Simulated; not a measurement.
**The substitutional impurity Ta_Mg in MgF2 (P4_2/mnm) at charge +1**

Aim: the structure, spin and electronic states of Ta_Mg in MgF2 (P4_2/mnm) with charge +1. The model is a cell of 72 host atoms with 1 Mg taken out and 1 Ta put in.

Program: an electronic-structure code. Level of theory: plane-wave PAW DFT, PBEsol; relaxation and single points of a defect supercell at fixed charge in a uniform background. Results are calculated unless marked as measured.

### 1. Set-up

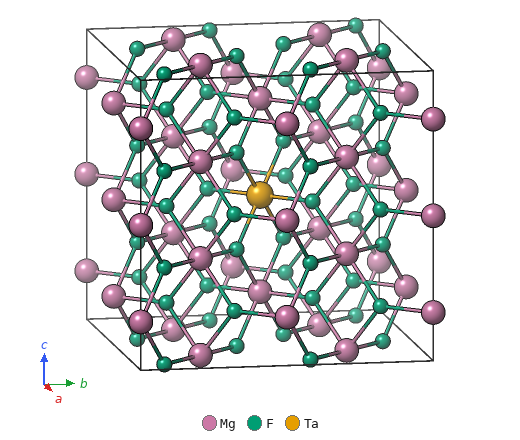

Start, viewed slightly off an axis; magnesium pink, fluorine teal, tantalum orange. Some periodic images of atoms are drawn too.

The cell holds 72 atoms: 23 Mg, 48 F and 1 Ta. Cell: a = 9.279 Å, b = 9.279 Å, c = 9.191 Å, α = 90.0°, β = 90.0°, γ = 90.0°. It derives from MgF2 (space group P4_2/mnm). Nearest the centre at fractional (0.500, 0.500, 0.667): Ta68 at 0.00 Å, F15 at 1.99 Å, F71 at 1.99 Å, F28 at 2.00 Å, F54 at 2.00 Å, F34 at 2.00 Å, F48 at 2.00 Å, Mg62 at 3.06 Å. The cell carries charge +1.

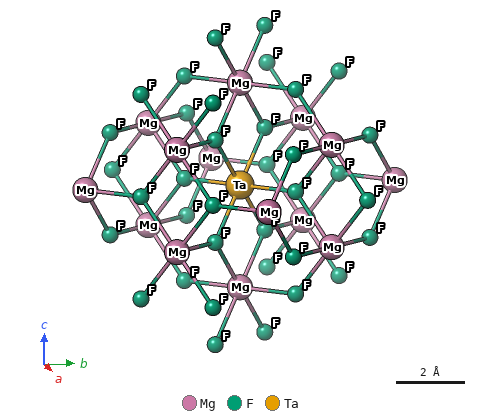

The atoms within 5 Å of the centre.

Known beforehand: the electronic dielectric constant, (2.03, 2.03, 2.06), and the static one, (5.73, 5.73, 4.84), from a response run on this crystal (DFPT, PBEsol) at that run's own cell.

The cell's shortest repeat is 9.2 Å.

### 2. Relaxation, PBEsol

Each atom starts 0.05 Å or so off its site in a random direction: a symmetric start keeps its symmetry, and would miss off-centre moves and Jahn–Teller distortions. Forces are taken at one point at (¼, ¼, ¼). The cell holds 1 electron fewer than the neutral one, with a uniform background that keeps it neutral on the whole.

A first try with fixed occupations did not converge (60 cycles in all, 58 s). This run has a Fermi–Dirac width of 0.01 eV.

Input file qp1.relax_smeared/input.yaml:

```yaml
crystal:
  lattice:
    - [9.27873723, 0.0, 0.0]
    - [0.0, 9.27873723, 0.0]
    - [0.0, 0.0, 9.19092355]
  atoms:
    - { symbol: Mg, position: [0.25, 0.25, 0.16666667] }
    - { symbol: Mg, position: [0.0, 0.0, 0.0] }
    - { symbol: F, position: [0.34826869, 0.34826869, 0.0] }
    - { symbol: F, position: [0.40173131, 0.09826869, 0.16666667] }
    - { symbol: F, position: [0.15173131, 0.15173131, 0.0] }
    - { symbol: F, position: [0.09826869, 0.40173131, 0.16666667] }
    - { symbol: Mg, position: [0.25, 0.25, 0.5] }
    - { symbol: Mg, position: [0.0, 0.0, 0.33333333] }
    - { symbol: F, position: [0.34826869, 0.34826869, 0.33333333] }
    - { symbol: F, position: [0.40173131, 0.09826869, 0.5] }
    - { symbol: F, position: [0.15173131, 0.15173131, 0.33333333] }
    - { symbol: F, position: [0.09826869, 0.40173131, 0.5] }
    - { symbol: Mg, position: [0.25, 0.25, 0.83333333] }
    - { symbol: Mg, position: [0.0, 0.0, 0.66666667] }
    - { symbol: F, position: [0.34826869, 0.34826869, 0.66666667] }
    - { symbol: F, position: [0.40173131, 0.09826869, 0.83333333] }
    - { symbol: F, position: [0.15173131, 0.15173131, 0.66666667] }
    - { symbol: F, position: [0.09826869, 0.40173131, 0.83333333] }
    - { symbol: Mg, position: [0.25, 0.75, 0.16666667] }
    - { symbol: Mg, position: [0.0, 0.5, 0.0] }
    - { symbol: F, position: [0.34826869, 0.84826869, 0.0] }
    - { symbol: F, position: [0.40173131, 0.59826869, 0.16666667] }
    - { symbol: F, position: [0.15173131, 0.65173131, 0.0] }
    - { symbol: F, position: [0.09826869, 0.90173131, 0.16666667] }
    - { symbol: Mg, position: [0.25, 0.75, 0.5] }
    - { symbol: Mg, position: [0.0, 0.5, 0.33333333] }
    - { symbol: F, position: [0.34826869, 0.84826869, 0.33333333] }
    - { symbol: F, position: [0.40173131, 0.59826869, 0.5] }
    - { symbol: F, position: [0.15173131, 0.65173131, 0.33333333] }
    - { symbol: F, position: [0.09826869, 0.90173131, 0.5] }
    - { symbol: Mg, position: [0.25, 0.75, 0.83333333] }
    - { symbol: Mg, position: [0.0, 0.5, 0.66666667] }
    - { symbol: F, position: [0.34826869, 0.84826869, 0.66666667] }
    - { symbol: F, position: [0.40173131, 0.59826869, 0.83333333] }
    - { symbol: F, position: [0.15173131, 0.65173131, 0.66666667] }
    - { symbol: F, position: [0.09826869, 0.90173131, 0.83333333] }
    - { symbol: Mg, position: [0.75, 0.25, 0.16666667] }
    - { symbol: Mg, position: [0.5, 0.0, 0.0] }
    - { symbol: F, position: [0.84826869, 0.34826869, 0.0] }
    - { symbol: F, position: [0.90173131, 0.09826869, 0.16666667] }
    - { symbol: F, position: [0.65173131, 0.15173131, 0.0] }
    - { symbol: F, position: [0.59826869, 0.40173131, 0.16666667] }
    - { symbol: Mg, position: [0.75, 0.25, 0.5] }
    - { symbol: Mg, position: [0.5, 0.0, 0.33333333] }
    - { symbol: F, position: [0.84826869, 0.34826869, 0.33333333] }
    - { symbol: F, position: [0.90173131, 0.09826869, 0.5] }
    - { symbol: F, position: [0.65173131, 0.15173131, 0.33333333] }
    - { symbol: F, position: [0.59826869, 0.40173131, 0.5] }
    - { symbol: Mg, position: [0.75, 0.25, 0.83333333] }
    - { symbol: Mg, position: [0.5, 0.0, 0.66666667] }
    - { symbol: F, position: [0.84826869, 0.34826869, 0.66666667] }
    - { symbol: F, position: [0.90173131, 0.09826869, 0.83333333] }
    - { symbol: F, position: [0.65173131, 0.15173131, 0.66666667] }
    - { symbol: F, position: [0.59826869, 0.40173131, 0.83333333] }
    - { symbol: Mg, position: [0.75, 0.75, 0.16666667] }
    - { symbol: Mg, position: [0.5, 0.5, 0.0] }
    - { symbol: F, position: [0.84826869, 0.84826869, 0.0] }
    - { symbol: F, position: [0.90173131, 0.59826869, 0.16666667] }
    - { symbol: F, position: [0.65173131, 0.65173131, 0.0] }
    - { symbol: F, position: [0.59826869, 0.90173131, 0.16666667] }
    - { symbol: Mg, position: [0.75, 0.75, 0.5] }
    - { symbol: Mg, position: [0.5, 0.5, 0.33333333] }
    - { symbol: F, position: [0.84826869, 0.84826869, 0.33333333] }
    - { symbol: F, position: [0.90173131, 0.59826869, 0.5] }
    - { symbol: F, position: [0.65173131, 0.65173131, 0.33333333] }
    - { symbol: F, position: [0.59826869, 0.90173131, 0.5] }
    - { symbol: Mg, position: [0.75, 0.75, 0.83333333] }
    - { symbol: Ta, position: [0.5, 0.5, 0.66666667] }
    - { symbol: F, position: [0.84826869, 0.84826869, 0.66666667] }
    - { symbol: F, position: [0.90173131, 0.59826869, 0.83333333] }
    - { symbol: F, position: [0.65173131, 0.65173131, 0.66666667] }
    - { symbol: F, position: [0.59826869, 0.90173131, 0.83333333] }
  host:
    repeats: [2, 2, 3]
    atoms:
      - { symbol: Mg, position: [0.5, 0.5, 0.5] }
      - { symbol: Mg, position: [0.0, 0.0, 0.0] }
      - { symbol: F, position: [0.69653738, 0.69653738, 0.0] }
      - { symbol: F, position: [0.80346262, 0.19653738, 0.5] }
      - { symbol: F, position: [0.30346262, 0.30346262, 0.0] }
      - { symbol: F, position: [0.19653738, 0.80346262, 0.5] }
total_charge: 1
basis:
  ecutwfc: 420
  xc_grid: 2
hamiltonian:
  xc: pbesol
  pseudopotentials: { kind: paw, paw: { folder: soft_1 }, xc_functional: pbe }
kpoints:
  mp_grid: { grid: [1, 1, 1], shift: [0.25, 0.25, 0.25] }
scf:
  occupations: { method: fermi_dirac, width: 0.01 }
  max_iter: 60
output:
  forces: true
  charged_corrections:
    epsilon: [2.03, 2.03, 2.06]
    static_epsilon: [5.73, 5.73, 4.84]
    defect_position: [0.5, 0.5, 0.666667]
relax:
  f_tol: 0.02
  max_steps: 80
  random_displacement: { amplitude: 0.05, seed: 7568 }
checkpoint:
  write: "../qp1.relax_smeared.run"
  compress: false
  write_wavefunctions: true
  write_every: 100000
```

Command:

```
> dft run input.yaml --threads 4 --pin off --max-ram 15073MiB --backend cpu --events-out ev --progress --plain --runs-dir out
```

Numbers of over 12 decimals in the logs are rounded to 6 here.

What it wrote:

```text
[... repeated set-up lines and file paths are left out, and long positions are rounded to six places ...]
Engine: dft, x86_64-unknown-linux-gnu
Pseudopotentials: kind: paw
Pseudopotential: Mg, paw, valence charge 10, recommended cutoff 420 eV (normal), soft_1/Mg.paw
Pseudopotential: F, paw, valence charge 7, recommended cutoff 420 eV (normal), soft_1/F.paw
Pseudopotential: Ta, paw, valence charge 13, recommended cutoff 420 eV (normal), soft_1/Ta.paw
Functional definition: PBEsol
  exchange = pbesol_x
  correlation = pbesol_c
Crystal: 72 atoms, lattice volume = 791.292 Å³
Basis set: ecut = 420 eV, 15483 PW (Γ), exchange–correlation on 128×128×128 points (8 copies of the dense FFT grid, shifted against one another)
Bands: 361, of which v1, the nominal top of the filled ones, is band 289 counted from 1 (288 counted from 0)
Symmetry: 1 space group operations
k-points: 1
Non-local potential: Mg, projectors of the file, l = 0: 3, l = 1: 2, l = 2: 1
Non-local potential: F, projectors of the file, l = 0: 2, l = 1: 2, l = 2: 1
Non-local potential: Ta, projectors of the file, l = 0: 3, l = 1: 2, l = 2: 2, l = 3: 1
PAW form: soft (Blöchl's): semilocal exchange-correlation on the pseudo side does not see the compensation charge
PAW frozen core: Mg, regenerated for the run's functional, and the local potential with it (the file was generated under x = pbe(κ = 0.804, μ = 0.219515), c = pbe(β = 0.066725))
PAW frozen core: F, regenerated for the run's functional, and the local potential with it (the file was generated under x = pbe(κ = 0.804, μ = 0.219515), c = pbe(β = 0.066725))
PAW frozen core: Ta, regenerated for the run's functional, and the local potential with it (the file was generated under x = pbe(κ = 0.804, μ = 0.219515), c = pbe(β = 0.066725))
PAW one-centre angular grid: Mg, 110 points (default); XC on 64 Gauss nodes
PAW one-centre angular grid: F, 110 points (default); XC on 64 Gauss nodes
PAW one-centre angular grid: Ta, 590 points (default); XC on 64 Gauss nodes
Initial density: superposition of atomic densities (chi_scale 0.1, normalization cell, long waves kept (reshape's long-wave potential 0.19 eV rms))
Initial wavefunctions: pseudopotential atomic-orbital guess
Functional: x = pbesol(κ = 0.804, μ = 0.123457), c = pbesol(β = 0.046)
SCF iter   1: F=—  HF=-92354.042649 eV  |F-HF|=—  |Δ(HF+E_count)|=         —  Δρ=1.21e-1  dr2=8.53e1  ethr=3.10e-3  ⟨swp⟩=6.0  Hψ=1394  notcnv=0  defer=16
preconditioner: auto → Resta (q_TF=auto, 2.589 Å⁻¹)  ε∞=3.1  [insulator: Δε(μ)=0.360 eV  Ē_g=17.957 eV  σ=0.010 eV  W_gap=1.00  n_scr=250 (ndim 8)  ℏωp=25.9 eV  f_vac=0.003  D(μ)=0.00/eV (n_scr^D=0)  ε∞_Penn≈3.1]
SCF iter   2: F=—  HF=-92331.105741 eV  |F-HF|=—  |Δ(HF+E_count)|=    2.29e1  Δρ=5.53e-2  dr2=2.21e1  ethr=3.10e-3  ⟨swp⟩=3.0  Hψ=698  notcnv=0  defer=64
SCF iter   3: F=—  HF=-92327.189709 eV  |F-HF|=—  |Δ(HF+E_count)|=    3.92e0  Δρ=3.31e-2  dr2=5.97e0  ethr=3.10e-3  ⟨swp⟩=2.0  Hψ=688  notcnv=0  defer=66
SCF iter   4: F=—  HF=-92325.610432 eV  |F-HF|=—  |Δ(HF+E_count)|=    1.58e0  Δρ=1.86e-2  dr2=1.90e0  ethr=1.03e-3  ⟨swp⟩=2.0  Hψ=688  notcnv=0  defer=66
SCF iter   5: F=—  HF=-92325.825475 eV  |F-HF|=—  |Δ(HF+E_count)|=   2.15e-1  Δρ=2.77e-2  dr2=3.60e0  ethr=3.28e-4  ⟨swp⟩=3.0  Hψ=689  notcnv=0  defer=66
SCF iter   6: F=—  HF=-92325.353319 eV  |F-HF|=—  |Δ(HF+E_count)|=   4.72e-1  Δρ=2.37e-2  dr2=2.22e0  ethr=3.28e-4  ⟨swp⟩=3.0  Hψ=568  notcnv=0  defer=66
SCF iter   7: F=—  HF=-92325.193136 eV  |F-HF|=—  |Δ(HF+E_count)|=   1.60e-1  Δρ=1.09e-2  dr2=4.72e-1  ethr=3.28e-4  ⟨swp⟩=2.0  Hψ=419  notcnv=0  defer=66
SCF iter   8: F=—  HF=-92325.175258 eV  |F-HF|=—  |Δ(HF+E_count)|=   1.79e-2  Δρ=7.16e-3  dr2=2.28e-1  ethr=8.16e-5  ⟨swp⟩=2.0  Hψ=564  notcnv=0  defer=66
SCF iter   9: F=—  HF=-92325.165389 eV  |F-HF|=—  |Δ(HF+E_count)|=   9.87e-3  Δρ=3.93e-3  dr2=6.02e-2  ethr=3.95e-5  ⟨swp⟩=2.0  Hψ=565  notcnv=0  defer=66
SCF iter  10: F=—  HF=-92325.165399 eV  |F-HF|=—  |Δ(HF+E_count)|=   9.91e-6  Δρ=3.80e-3  dr2=5.85e-2  ethr=1.04e-5  ⟨swp⟩=1.0  Hψ=295  notcnv=0  defer=66
SCF iter  11: F=—  HF=-92325.164830 eV  |F-HF|=—  |Δ(HF+E_count)|=   5.69e-4  Δρ=2.46e-3  dr2=2.43e-2  ethr=1.01e-5  ⟨swp⟩=1.0  Hψ=295  notcnv=0  defer=66
SCF iter  12: F=—  HF=-92325.164514 eV  |F-HF|=—  |Δ(HF+E_count)|=   3.16e-4  Δρ=1.67e-3  dr2=1.26e-2  ethr=4.20e-6  ⟨swp⟩=1.0  Hψ=295  notcnv=0  defer=66
SCF iter  13: F=—  HF=-92325.171262 eV  |F-HF|=—  |Δ(HF+E_count)|=   6.75e-3  Δρ=8.64e-3  dr2=3.59e-1  ethr=2.18e-6  ⟨swp⟩=2.0  Hψ=562  notcnv=0  defer=66  recentre
SCF iter  14: F=—  HF=-92325.168310 eV  |F-HF|=—  |Δ(HF+E_count)|=   2.95e-3  Δρ=6.53e-3  dr2=2.04e-1  ethr=2.18e-6  ⟨swp⟩=1.0  Hψ=295  notcnv=0  defer=66
SCF iter  15: F=—  HF=-92325.164406 eV  |F-HF|=—  |Δ(HF+E_count)|=   3.90e-3  Δρ=3.17e-4  dr2=3.27e-4  ethr=2.18e-6  ⟨swp⟩=2.0  Hψ=561  notcnv=0  defer=66
SCF iter  16: F=—  HF=-92325.166272 eV  |F-HF|=—  |Δ(HF+E_count)|=   1.87e-3  Δρ=5.14e-4  dr2=1.08e-3  ethr=5.66e-8  ⟨swp⟩=2.0  Hψ=627  notcnv=0  defer=66
SCF iter  17: F=—  HF=-92325.166238 eV  |F-HF|=—  |Δ(HF+E_count)|=   3.39e-5  Δρ=1.36e-4  dr2=7.71e-5  ethr=5.66e-8  ⟨swp⟩=2.0  Hψ=561  notcnv=0  defer=66
SCF iter  18: F=-92325.166233 eV  HF=-92325.166236 eV  |F-HF|=3.59e-6  |Δ(HF+E_count)|=   1.63e-6  Δρ=4.57e-5  dr2=7.80e-6  ethr=1.73e-9  ⟨swp⟩=3.0  Hψ=981  notcnv=0
SCF 1 converged in 18 iterations: F = -92325.166233 eV  dr2 = 7.80e-6
  greatest PAW one-centre occupation: 1.000 electrons in one spin orbital (limit 2), on the Mg atom at site 48 (counted from 0), in its partial waves of l = 0
relax step   1: F+E_penalty+E_count = -92325.16623275 eV  Δ(F+E_penalty+E_count) = +0.000e0 eV  max|allowed force component| = 2.383e0 eV/Å  Δτ_max = 0.0000 Å  (18 SCF iters, dr2 threshold 1.00e-5 eV, accepted)
[... the SCF cycles and remarks between the steps are left out from here to the last step ...]
relax step   2: F+E_penalty+E_count = -92326.25083374 eV  Δ(F+E_penalty+E_count) = -1.085e0 eV  max|allowed force component| = 7.676e-1 eV/Å  Δτ_max = 0.0915 Å  (13 SCF iters, dr2 threshold 1.00e-4 eV, accepted)
relax step   3: F+E_penalty+E_count = -92326.78420737 eV  Δ(F+E_penalty+E_count) = -5.334e-1 eV  max|allowed force component| = 1.533e-1 eV/Å  Δτ_max = 0.0902 Å  (17 SCF iters, dr2 threshold 3.68e-5 eV, accepted)
relax step   4: F+E_penalty+E_count = -92326.79244919 eV  Δ(F+E_penalty+E_count) = -8.242e-3 eV  max|allowed force component| = 4.539e-2 eV/Å  Δτ_max = 0.0151 Å  (13 SCF iters, dr2 threshold 1.47e-6 eV, accepted)
relax step   5: F+E_penalty+E_count = -92326.78869710 eV  Δ(F+E_penalty+E_count) = +3.752e-3 eV  max|allowed force component| = 1.250e-1 eV/Å  Δτ_max = 0.0136 Å  (13 SCF iters, rejected (line search))
SCF iter   1: F=—  HF=-92326.802572 eV  |F-HF|=—  |Δ(HF+E_count)|=         —  Δρ=1.07e-2  dr2=6.09e-1  ethr=1.52e-4  ⟨swp⟩=5.0  Hψ=715  notcnv=0  defer=45
SCF iter   2: F=—  HF=-92327.310416 eV  |F-HF|=—  |Δ(HF+E_count)|=   5.08e-1  Δρ=1.70e-2  dr2=1.41e0  ethr=1.05e-4  ⟨swp⟩=3.0  Hψ=705  notcnv=0  defer=61  recentre
SCF iter   3: F=—  HF=-92326.913878 eV  |F-HF|=—  |Δ(HF+E_count)|=   3.97e-1  Δρ=9.60e-3  dr2=4.66e-1  ethr=1.05e-4  ⟨swp⟩=3.0  Hψ=588  notcnv=0  defer=61
SCF iter   4: F=—  HF=-92326.857301 eV  |F-HF|=—  |Δ(HF+E_count)|=   5.66e-2  Δρ=8.08e-3  dr2=3.32e-1  ethr=8.06e-5  ⟨swp⟩=2.0  Hψ=427  notcnv=0  defer=61
SCF iter   5: F=—  HF=-92326.794622 eV  |F-HF|=—  |Δ(HF+E_count)|=   6.27e-2  Δρ=3.63e-3  dr2=6.83e-2  ethr=5.74e-5  ⟨swp⟩=2.0  Hψ=577  notcnv=0  defer=61
SCF iter   6: F=—  HF=-92326.810226 eV  |F-HF|=—  |Δ(HF+E_count)|=   1.56e-2  Δρ=1.46e-2  dr2=1.11e0  ethr=1.18e-5  ⟨swp⟩=2.0  Hψ=577  notcnv=0  defer=61  recentre
SCF iter   7: F=—  HF=-92326.794425 eV  |F-HF|=—  |Δ(HF+E_count)|=   1.58e-2  Δρ=5.06e-3  dr2=1.33e-1  ethr=1.18e-5  ⟨swp⟩=2.0  Hψ=307  notcnv=0  defer=61
SCF iter   8: F=—  HF=-92326.792166 eV  |F-HF|=—  |Δ(HF+E_count)|=   2.26e-3  Δρ=1.53e-3  dr2=1.06e-2  ethr=1.18e-5  ⟨swp⟩=2.0  Hψ=307  notcnv=0  defer=61
SCF iter   9: F=—  HF=-92326.791845 eV  |F-HF|=—  |Δ(HF+E_count)|=   3.21e-4  Δρ=3.74e-4  dr2=5.47e-4  ethr=1.84e-6  ⟨swp⟩=1.0  Hψ=300  notcnv=0  defer=61
SCF iter  10: F=—  HF=-92326.791845 eV  |F-HF|=—  |Δ(HF+E_count)|=   1.97e-7  Δρ=3.31e-4  dr2=5.59e-4  ethr=9.46e-8  ⟨swp⟩=1.0  Hψ=300  notcnv=0  defer=61
SCF iter  11: F=—  HF=-92326.791837 eV  |F-HF|=—  |Δ(HF+E_count)|=   7.53e-6  Δρ=1.91e-4  dr2=1.91e-4  ethr=9.46e-8  ⟨swp⟩=1.0  Hψ=300  notcnv=0  defer=61
SCF iter  12: F=—  HF=-92326.791838 eV  |F-HF|=—  |Δ(HF+E_count)|=   6.52e-7  Δρ=6.16e-5  dr2=1.98e-5  ethr=3.30e-8  ⟨swp⟩=1.0  Hψ=300  notcnv=0  defer=61
SCF iter  13: F=—  HF=-92326.793756 eV  |F-HF|=—  |Δ(HF+E_count)|=   1.92e-3  Δρ=3.90e-5  dr2=7.99e-6  ethr=3.43e-9  ⟨swp⟩=2.0  Hψ=362  notcnv=0  defer=61
SCF iter  14: F=-92326.793756 eV  HF=-92326.793756 eV  |F-HF|=6.40e-9  |Δ(HF+E_count)|=   1.96e-7  Δρ=1.74e-6  dr2=8.90e-9  ethr=1.73e-11  ⟨swp⟩=3.0  Hψ=1151  notcnv=0
SCF 6 converged in 14 iterations: F = -92326.793756 eV  dr2 = 8.90e-9
relax step   6: F+E_penalty+E_count = -92326.79375568 eV  Δ(F+E_penalty+E_count) = -1.306e-3 eV  max|allowed force component| = 3.147e-3 eV/Å  Δτ_max = 0.0068 Å  (14 SCF iters, accepted)
NSCF: frozen V_eff on 1 k-points
the band table was solved once a step of the walk had ended and its energy, with any forces and stress, was formed, with the checks that follow a solve (1351 applications of the Hamiltonian). They found nothing against the state; [...]
SCF converged after 14 iterations
Free energy (F): -92326.793756 eV
Harris-Foulkes:  -92326.793756 eV  (|F-HF|=6.40e-9)
Internal energy: -92326.774994 eV  (E = F + TS)
E sigma→0 (E₀):  -92326.784375 eV
Entropy (-TS):   -0.018762 eV (-0.261 meV/atom)
Fermi energy:    8.497365 eV
--- Per-component energies (eV) ---
  E_band       = -9678.060093
  E_kinetic    = 11561.799236
  E_local      = -65331.620369  (includes V_loc(G=0)·N_el)
  E_nonlocal   = 8683.237735
  E_hartree    = 22865.651072
  E_xc         = -4589.872699
  E_vxc        = -5749.974039  (∫ρ·V_xc dr)
  E_paw        = -24365.090580  (= ΣΔE_a)
  E_vpaw       = -4572.835967  (= ΣTr[D̂ρ^β])
  E_aug_tail   = 0.030279  (compensation charges beyond the density's cutoff)
  E_ewald      = -41154.514463
  E_core_change = 3.604794  (= ΣΔE_core)
  E_smearing   = -0.018762  (= −TS)
  E_closure    = -0.000000  (closes the sum)
  E_deformation_potential = 13.144158  (in the stress; not in F)
  Σ components = -92326.793756   (vs F -92326.793756, Δ=0.00e0)
--- Forces (eV/Å), atoms counted from 1 ---
  atom   1  Mg    -0.00033288    -0.00034478    -0.00008164
  atom   2  Mg    -0.00005148     0.00011402    -0.00081669
  [... 12 atoms left out ...]
  atom  15  F      0.00034654     0.00089084    -0.00067133
  [... 12 atoms left out ...]
  atom  28  F      0.00160476    -0.00314640     0.00108156
  [... 5 atoms left out ...]
  atom  34  F      0.00192009    -0.00207666    -0.00148188
  atom  35  F     -0.00164731    -0.00004606    -0.00000984
  [... 12 atoms left out ...]
  atom  48  F     -0.00250167     0.00252496     0.00083492
  [... 5 atoms left out ...]
  atom  54  F     -0.00107974     0.00263367    -0.00130424
  [... 1 atom left out ...]
  atom  56  Mg    -0.00036466    -0.00045164     0.00195273
  [... 5 atoms left out ...]
  atom  62  Mg    -0.00003088     0.00004038    -0.00175084
  [... 5 atoms left out ...]
  atom  68  Ta    -0.00019287     0.00029303     0.00049871
  [... 2 atoms left out ...]
  atom  71  F     -0.00012311    -0.00107501     0.00048243
  [... 1 atom left out ...]
  max |Σ_I F_I| component: 2.91e-5 eV/Å
--- Charged-cell corrections in eV (Makov–Payne, q = +1.000 e, ε = [5.730, 5.730, 4.840]) ---
  F (periodic)     = -92326.793756  (uncorrected; the corrections below are reported, never added to it)
  E_corr1          = +0.406973  (monopole, q²α_M/2ε̄L, of the cell on which ε is isotropic)
  F Makov-Payne    = -92326.386783  (F + E_corr1; no measured alignment; for a localised charge, not one spread in a band: unchecked)
  no potential alignment in this run, which stands beside a crystal: run the host's input off dft write-host-input, and read the two finished runs by dft place-levels (neither reads a slab, a wire or a sheet, whose cell leaves a vacuum)
--- Band table (eV) ---
  k-point 0: bands = ["-68.0637", "-68.0636", "-68.0628", "-68.0627", [... 353 left out ...] "17.9893", "17.9943", "18.0329", "18.0774"]
--- Relaxed structure (6 steps of the walk, 5 accepted, 0 SCFs on fresh bases) ---
  F+E_penalty+E_count = -92326.79375568 eV   max|allowed force component| = 3.147e-3 eV/Å
  atoms:
    - { symbol: Mg, position: [0.250286, 0.250022, 0.166581] }
    - { symbol: Mg, position: [-1.2016291290881577e-5, -0.000279, 0.001447] }
    [... 12 atoms left out ...]
    - { symbol: F, position: [0.348683, 0.348391, 0.666612] }
    [... 12 atoms left out ...]
    - { symbol: F, position: [0.402900, 0.596953, 0.486383] }
    [... 5 atoms left out ...]
    - { symbol: F, position: [0.402820, 0.596869, 0.846750] }
    - { symbol: F, position: [0.153811, 0.650139, 0.666563] }
    [... 12 atoms left out ...]
    - { symbol: F, position: [0.597168, 0.402578, 0.486388] }
    [... 5 atoms left out ...]
    - { symbol: F, position: [0.597074, 0.402499, 0.846751] }
    [... 1 atom left out ...]
    - { symbol: Mg, position: [0.499989, 0.499726, 0.010150] }
    [... 5 atoms left out ...]
    - { symbol: Mg, position: [0.500000, 0.499731, 0.322984] }
    [... 5 atoms left out ...]
    - { symbol: Ta, position: [0.499992, 0.499724, 0.666566] }
    [... 2 atoms left out ...]
    - { symbol: F, position: [0.651286, 0.651072, 0.666527] }
    [... 1 atom left out ...]
```

Run time: 2.2 min. Hardware: 4 threads of Intel Xeon Platinum 8259CL at 2.50GHz (Skylake/Cascade Lake), shared host; peak memory 1.9 GiB.

[end of part 1 of 2]

[Logs are printed without paths, hosts, clocks, repeated set-up lines and the standing remarks that a program may print on its own settings, such as how far it seeks lower states.]

[Hosts, paths, dates, database ids (printed as entryN), source tags and the programs' standing remarks are cut or masked in the printed files.]

[A defect's name tells the site on which it was built; relaxed atoms can leave that site.]

[For some hosts the program warned that the k-mesh of the response run may be too coarse for force constants and the static dielectric constant; such warnings are not shown here.]
